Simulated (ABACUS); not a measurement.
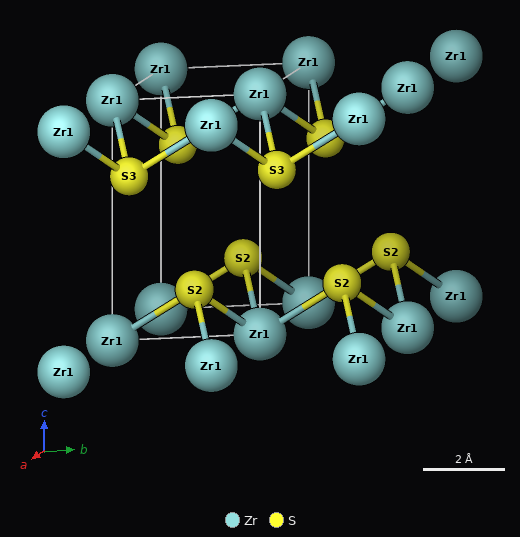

**Figure 1.** The structure as given in the input (ball-and-stick view of the cell of the calculation, repeated 2 × 2 × 1, seen slightly off an axis; atoms are numbered from 1 in the order of the input). Near neighbours in the crystal (not all of them lie inside the picture): Zr has 6 S at 2.59 Å; S has 3 Zr at 2.59 Å.

# Run report: ZrS2, single-point calculation at one volume of an equation of state (part 1 of 2)

The run: single-point calculation at one volume of an equation of state of ZrS2 (P-3m1, 3 atoms in the cell). Method and program: Kohn-Sham DFT of a periodic cell, revTPSS, SG15 ONCV 1.2 PBE, no spin polarisation (ABACUS 3.10.1).

The structure derives from a Materials Project entry. It belongs to a series of runs on one base structure; here: volume scaled by 1.02.

### The input
```
INPUT_PARAMETERS
suffix              ZrS2
calculation         scf
basis_type          pw
pseudo_dir          ./
latname             hexagonal
symmetry            1
dft_functional      MGGA_X_REVTPSS+MGGA_C_REVTPSS
ecutwfc             76
pseudo_rcut         10
nspin               1
nbands              16
ks_solver           dav
smearing_method     fd
smearing_sigma      0.00367493
scf_thr             1e-08
scf_nmax            100
mixing_type         broyden
mixing_beta         0.7
cal_force           1
cal_stress          1
mixing_tau          1
kpar                4
```

### File STRU
```
ATOMIC_SPECIES
Zr 91.2240 Zr_ONCV_PBE-1.2.upf
S 32.0600 S_ONCV_PBE-1.2.upf

LATTICE_CONSTANT
7.0219000889

LATTICE_PARAMETERS
1.6365350728

ATOMIC_POSITIONS
Direct

Zr
0.0
1
0.0000000000 0.0000000000 0.0000000000 1 1 1

S
0.0
2
0.3333333333 0.6666666667 0.2379099700 1 1 1
0.6666666667 0.3333333333 0.7620900300 1 1 1
```

### File KPT
```
K_POINTS
0
Gamma
5 5 3 0 0 0
```

Run as:
```bash
OMP_NUM_THREADS=1 mpirun -np 4 abacus > log
```

### Log
```
ABACUS v3.10.1

               Atomic-orbital Based Ab-initio Computation at UStc

 ------------------------------------------------------------------------------------

 READING GENERAL INFORMATION
                           global_out_dir = OUT.ZrS2/
                           global_in_card = INPUT
                               pseudo_dir = ./
                              orbital_dir =
                                    DSIZE = 4
                                    GSIZE = 1

 READING UNITCELL INFORMATION
                                    ntype = 2
                  lattice constant (Bohr) = 7.0219
              lattice constant (Angstrom) = 3.71583

 READING ATOM TYPE 1
                               atom label = Zr
                      L=0, number of zeta = 1
                      L=1, number of zeta = 1
                      L=2, number of zeta = 1
             number of atom for this type = 1

 READING ATOM TYPE 2
                               atom label = S
                      L=0, number of zeta = 1
                      L=1, number of zeta = 1
                      L=2, number of zeta = 1
             number of atom for this type = 2

                        TOTAL ATOM NUMBER = 3
DIRECT COORDINATES
    atom                   x                   y                   z     mag                  vx                  vy                  vz
taud_Zr1            0.0000000000        0.0000000000        0.0000000000  0.0000        0.0000000000        0.0000000000        0.0000000000
taud_S1            0.3333333333        0.6666666667        0.2379099700  0.0000        0.0000000000        0.0000000000        0.0000000000
taud_S2            0.6666666667        0.3333333333        0.7620900300  0.0000        0.0000000000        0.0000000000        0.0000000000

                          Volume (Bohr^3) = 490.704
                             Volume (A^3) = 72.7148

 Lattice vectors: (Cartesian coordinate: in unit of a_0)
                   +1                  +0                  +0
                 -0.5           +0.866025                  +0
                   +0                  +0            +1.63654
 Reciprocal vectors: (Cartesian coordinate: in unit of 2 pi/a_0)
                   +1            +0.57735                  -0
                   -0             +1.1547                  -0
                   +0                  -0           +0.611047
 The esolver type has been set to : ksdft_pw

                PAO radial cut off (Bohr) = 10

 Read in pseudopotential file is Zr_ONCV_PBE-1.2.upf
                     pseudopotential type = NC
          exchange-correlation functional = PBE
                 nonlocal core correction = 0
                        valence electrons = 12
                                     lmax = 2
                           number of zeta = 0
                     number of projectors = 6
                           L of projector = 0
                           L of projector = 0
                           L of projector = 1
                           L of projector = 1
                           L of projector = 2
                           L of projector = 2
 XC functional updated to : MGGA_X_REVTPSS+MGGA_C_REVTPSS
          exchange-correlation functional = MGGA_X_REVTPSS+MGGA_C_REVTPSS
                PAO radial cut off (Bohr) = 10

 Read in pseudopotential file is S_ONCV_PBE-1.2.upf
                     pseudopotential type = NC
          exchange-correlation functional = PBE
                 nonlocal core correction = 0
                        valence electrons = 6
                                     lmax = 1
                           number of zeta = 0
                     number of projectors = 4
                           L of projector = 0
                           L of projector = 0
                           L of projector = 1
                           L of projector = 1
 XC functional updated to : MGGA_X_REVTPSS+MGGA_C_REVTPSS
          exchange-correlation functional = MGGA_X_REVTPSS+MGGA_C_REVTPSS
     initial pseudo atomic orbital number = 0

 SETUP THE ELECTRONS NUMBER
            electron number of element Zr = 12
      total electron number of element Zr = 12
             electron number of element S = 6
       total electron number of element S = 12
            AUTOSET number of electrons:  = 24
                           occupied bands = 12
                                   NBANDS = 16
                                   NLOCAL = 27

%%%%%%%%%%%%%%%%%%%%%%%%%%%%%%%%%%%%%%%%%%%%%%%%%%%%%%%%%%%%%%%%%%%%%%%%%%%%%%%%%%%%%%%%%%%%%%%%%%%%%%%%%%
 Warning: the number of valence electrons in pseudopotential > 4 for Zr: [Kr] 4d2 5s2
 Pseudopotentials with additional electrons can yield (more) accurate outcomes, but may be less efficient.
 If you're confident that your chosen pseudopotential is appropriate, you can safely ignore this warning.
%%%%%%%%%%%%%%%%%%%%%%%%%%%%%%%%%%%%%%%%%%%%%%%%%%%%%%%%%%%%%%%%%%%%%%%%%%%%%%%%%%%%%%%%%%%%%%%%%%%%%%%%%%

 SETUP THE PLANE WAVE BASIS
 energy cutoff for charge/potential (unit:Ry) = 304
            fft grid for charge/potential = [ 40, 40, 64 ]
                        fft grid division = [ 1, 1, 1 ]
        big fft grid for charge/potential = [ 40, 40, 64 ]
                                     nbxx = 102400
                                     nrxx = 102400

 SETUP PLANE WAVES FOR CHARGE/POTENTIAL
                    number of plane waves = 44085
                         number of sticks = 1039

 PARALLEL PW FOR CHARGE/POTENTIAL
     PROC   COLUMNS(POT)             PW
        1           1039          44085
 --------------- sum -------------------
        1           1039          44085
                            number of |g| = 2045
                                  max |g| = 379.629
                                  min |g| = 0

----------- Double Check Mixing Parameters Begin ------------
mixing_type: broyden
mixing_beta: 0.7
mixing_gg0: 1
mixing_gg0_min: 0.1
mixing_ndim: 8
----------- Double Check Mixing Parameters End ------------

 LATTICE VECTORS: (CARTESIAN COORDINATE: IN UNIT OF A0)
                   +1                  +0                  +0
                 -0.5           +0.866025                  +0
                   +0                  +0            +1.63654
                       right hand lattice = 1
                                   NORM_A = 1
                                   NORM_B = 1
                                   NORM_C = 1.63654
                           ALPHA (DEGREE) = 90
                           BETA  (DEGREE) = 90
                           GAMMA (DEGREE) = 120

 The lattice vectors have been changed (STRU_SIMPLE.cif)

(for optimal symmetric configuration:)
                             BRAVAIS TYPE = 4
                     BRAVAIS LATTICE NAME = 04. Hexagonal cell
                                    ibrav = 4
                                    IBRAV = 4
                                  BRAVAIS = HEXAGONAL CELL
                       LATTICE CONSTANT A = 1
                                C/A RATIO = 1.63654
Original cell was already a primitive cell.
                        ROTATION MATRICES = 24
              PURE POINT GROUP OPERATIONS = 12
                   SPACE GROUP OPERATIONS = 12
                                       C2 = 3
                                       C3 = 2
                                       C4 = 0
                                       C6 = 0
                                       S1 = 3
                                       S3 = 0
                                       S4 = 0
                                       S6 = 2
                              POINT GROUP = D_3d
                                       C2 = 3
                                       C3 = 2
                                       C4 = 0
                                       C6 = 0
                                       S1 = 3
                                       S3 = 0
                                       S4 = 0
                                       S6 = 2
               POINT GROUP IN SPACE GROUP = D_3d

 SETUP K-POINTS
                                    nspin = 1
                   Input type of k points = Monkhorst-Pack(Gamma)
                                   nkstot = 75
                       right hand lattice = 1
(for reciprocal lattice: )
                             BRAVAIS TYPE = 4
                     BRAVAIS LATTICE NAME = 04. Hexagonal cell
                                    ibrav = 4
                       right hand lattice = 1
(for k-lattice: )
                             BRAVAIS TYPE = 4
                     BRAVAIS LATTICE NAME = 04. Hexagonal cell
                                    ibrav = 4
                       right hand lattice = 1
                        ROTATION MATRICES = 24
                               nkstot_ibz = 12
K-POINTS REDUCTION ACCORDING TO SYMMETRY
     IBZ    DIRECT_X    DIRECT_Y    DIRECT_Z  WEIGHT  ibz2bz
       1  0.00000000  0.00000000  0.00000000  0.0133       0
       2 -0.20000000  0.20000000  0.00000000  0.0800       1
       3 -0.40000000  0.40000000  0.00000000  0.0800       2
       4 -0.20000000  0.40000000  0.00000000  0.0800       6
       5  0.40000000  0.40000000  0.00000000  0.0800       7
       6  0.00000000  0.00000000  0.33333333  0.0267      25
       7 -0.20000000  0.20000000  0.33333333  0.0800      26
       8 -0.40000000  0.40000000  0.33333333  0.0800      27
       9  0.40000000 -0.40000000  0.33333333  0.0800      28
      10  0.20000000 -0.20000000  0.33333333  0.0800      29
      11 -0.20000000  0.40000000  0.33333333  0.1600      31
      12  0.40000000  0.40000000  0.33333333  0.1600      32

                               nkstot now = 12
[... K-POINTS DIRECT COORDINATES: 12 rows ...]

           k-point number in this process = 3
       minimum distributed K point number = 3
[... stars of the k points ...]

[... K-POINTS CARTESIAN COORDINATES: 3 rows ...]

[... K-POINTS DIRECT COORDINATES: 3 rows ...]

 SETUP PLANE WAVES FOR WAVE FUNCTIONS
     energy cutoff for wavefunc (unit:Ry) = 76
              fft grid for wave functions = [ 40, 40, 64 ]
                    number of plane waves = 6315
                         number of sticks = 283

 PARALLEL PW FOR WAVE FUNCTIONS
     PROC   COLUMNS(POT)             PW
        1            283           6315
 --------------- sum -------------------
        1            283           6315

 SETUP NONLOCAL PSEUDOPOTENTIALS IN PLANE WAVE BASIS
 Zr non-local projectors:
 projector 1 L=0
 projector 2 L=0
 projector 3 L=1
 projector 4 L=1
 projector 5 L=2
 projector 6 L=2
 S non-local projectors:
 projector 1 L=0
 projector 2 L=0
 projector 3 L=1
 projector 4 L=1
      TOTAL NUMBER OF NONLOCAL PROJECTORS = 34

 Init Non-Local PseudoPotential table :
 Init Non-Local-Pseudopotential done.

                                     npwx = 5515

 -------------------------------------------
 SELF-CONSISTENT
 -------------------------------------------
                                 init_chg = atomic

 PW ALGORITHM --------------- ION=   1  ELEC=   1--------------------------------

 Density error is 0.484155125552
                          Error Threshold = 0.01
----------------------------------------------------------
     Energy           Rydberg                 eV
----------------------------------------------------------
 E_KohnSham     -135.6800799629      -1846.0221925906
 E_Harris       -139.6533254698      -1900.0809710384
 E_Fermi        0.5142775103         6.9971044937
----------------------------------------------------------
```
